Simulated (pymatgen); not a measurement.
# How thermal motion changes the powder pattern of MgO

MgO (space group P6₃/mmc, No. 194); a = 3.486 Å and c = 4.178 Å (computed by DFT). The lines were computed for X-rays of 0.7749 Å by kinematic theory, once with the atoms at rest and then with B factors that average 1.08 Å², 2.17 Å² and 4.34 Å². Each pattern is scaled to its strongest line; the right panel compares each line with its height for atoms at rest, relative to the line at the lowest angle.

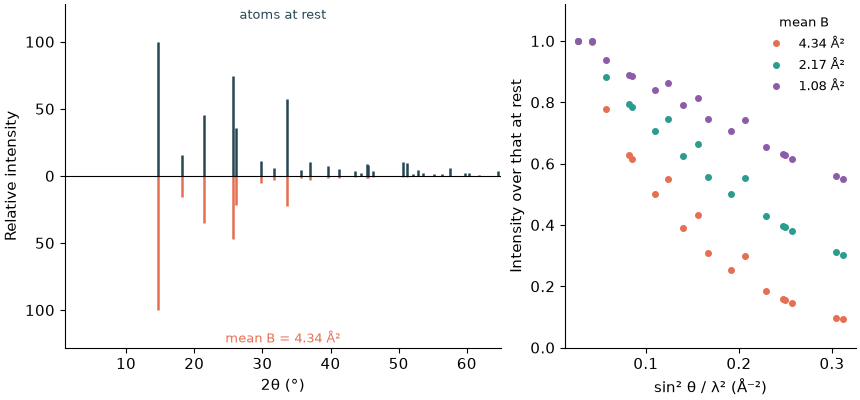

Thermal motion leaves every line where it is and weakens it by exp(−2B sin² θ/λ²), the more the higher the angle. (114) at 51.24°, the line at the highest angle that all runs share, keeps 9 % of its intensity when B averages 4.34 Å², measured against (100) at 14.75°. The formula with that mean B gives 9 %. MgO normally takes another structure (Fm3̄m).

What the underlying runs cost (pymatgen, X-ray powder pattern, MgO): 4 runs, 1.2 to 1.3 s each, on 1 thread of Arm Neoverse V2, shared host.
